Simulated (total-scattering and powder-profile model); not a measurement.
# Distances between atoms in BaMn₂As₂: the function G(r)

BaMn₂As₂ (space group I4/mmm, No. 139), a = 4.264 Å and c = 13.381 Å (computed by DFT). The reduced pair distribution function G(r) below was computed from this structure for X-rays, with data up to Q = 18 Å⁻¹.

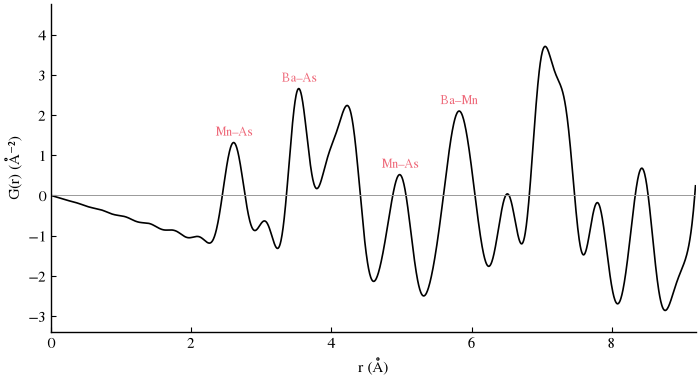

The first peak, at 2.60 Å, comes from Mn–As pairs: in the structure Mn has four As neighbours at 2.61 Å. Next come Mn–Mn pairs at 3.01 Å. With X-rays a pair counts by the product of its electrons: Ba–Ba weighs 5.0 times as much as Mn–Mn. Below the first distance there are no pairs, so G(r) falls along −4πρ₀r, here with ρ₀ = 0.041 atoms/Å³; the ripples on that line and between the peaks come from the cut at Q = 18 Å⁻¹.
